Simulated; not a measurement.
# TlBr: electron bands

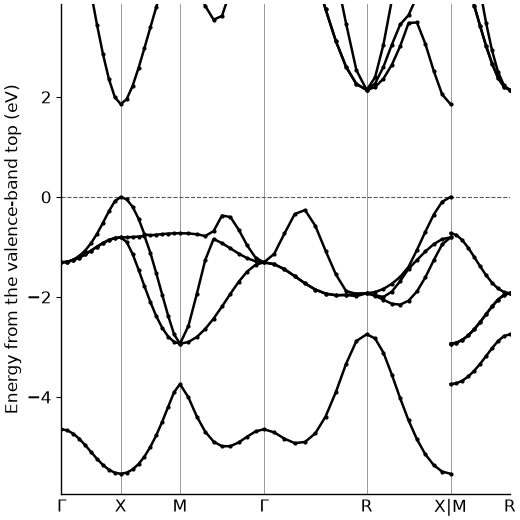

TlBr (space group Pm3̄m, No. 221), with a = 3.980 Å. These bands were calculated with the PBE functional (a plane-wave cutoff of 420 eV and 6 × 6 × 6 k-points). Dots are the computed points. Zero is the top of the valence band.

Both band edges lie at X on this path. The gap is 1.85 eV and direct on this path, to within 0.01 eV. The top valence bands (4 of them) reach down to −5.5 eV. Gaps from PBE tend to fall short of measured ones, often by a third or more. The run leaves out spin–orbit coupling, which for Tl splits and shifts bands noticeably.

Cost of the run (SCF and bands, PBE, TlBr, 2 atoms, k-mesh 6×6×6, cutoff 420 eV): 1.4 s of wall time on 4 threads of Arm Neoverse V1, shared host.
